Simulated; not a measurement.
# ε₂ of diamond: PBE, LDA and r²SCAN compared

Diamond (C) in the cubic space group Fd3̄m, a = 3.567 Å. The same cell was run with PBE, LDA and r²SCAN on 16 × 16 × 16 k-points with the bands interpolated in between, from independent transitions between the bands. The plot shows ε₂.

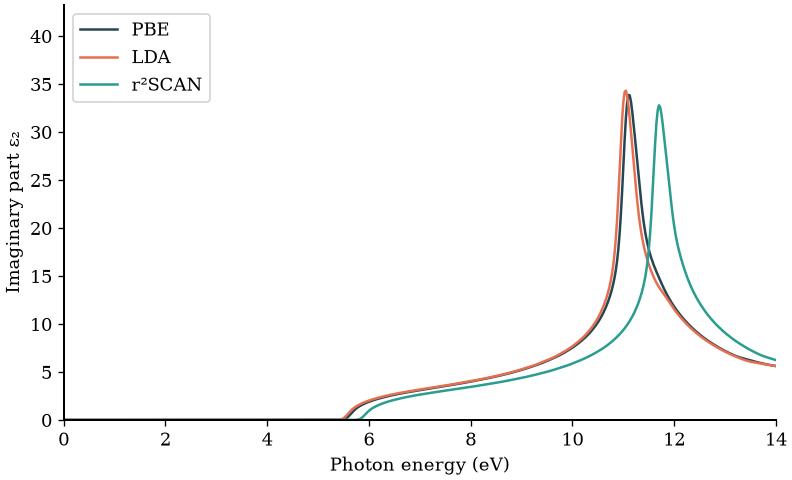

| functional | smallest vertical gap (eV) | ε∞ | one peak of ε₂ (eV) |
| --- | --- | --- | --- |
| PBE | 5.59 | 5.96 | 11.1 |
| LDA | 5.54 | 5.99 | 11.0 |
| r²SCAN | 5.88 | 5.72 | 11.7 |

r²SCAN opens the widest vertical gap, 5.88 eV, 0.34 eV more than LDA, and has the lowest ε∞. Moved up by 0.65 eV, the curve of LDA stays within 7 % of the tallest peak from that of r²SCAN. Excitons are missing, so measured absorption is stronger near its onset. Local fields are left out. With PBE the smallest gap of all, 4.14 eV, is indirect; the weak absorption that sets in there needs phonons and is missing here. All of these functionals as a rule give too small a gap.

Unless a measurement is named, the values are calculated.

Wall times of the underlying runs (SCF, optical response and bands, C, 2 atoms, k-mesh 11×11×11, dense mesh 16×16×16), all on 4 threads of Arm Neoverse V1, shared host:

| level | cutoff | wall time |
| --- | --- | --- |
| LDA | 420 eV | 2.8 s |
| r2SCAN | 500 eV | 4 s |
| PBE | 420 eV | 2.8 s |
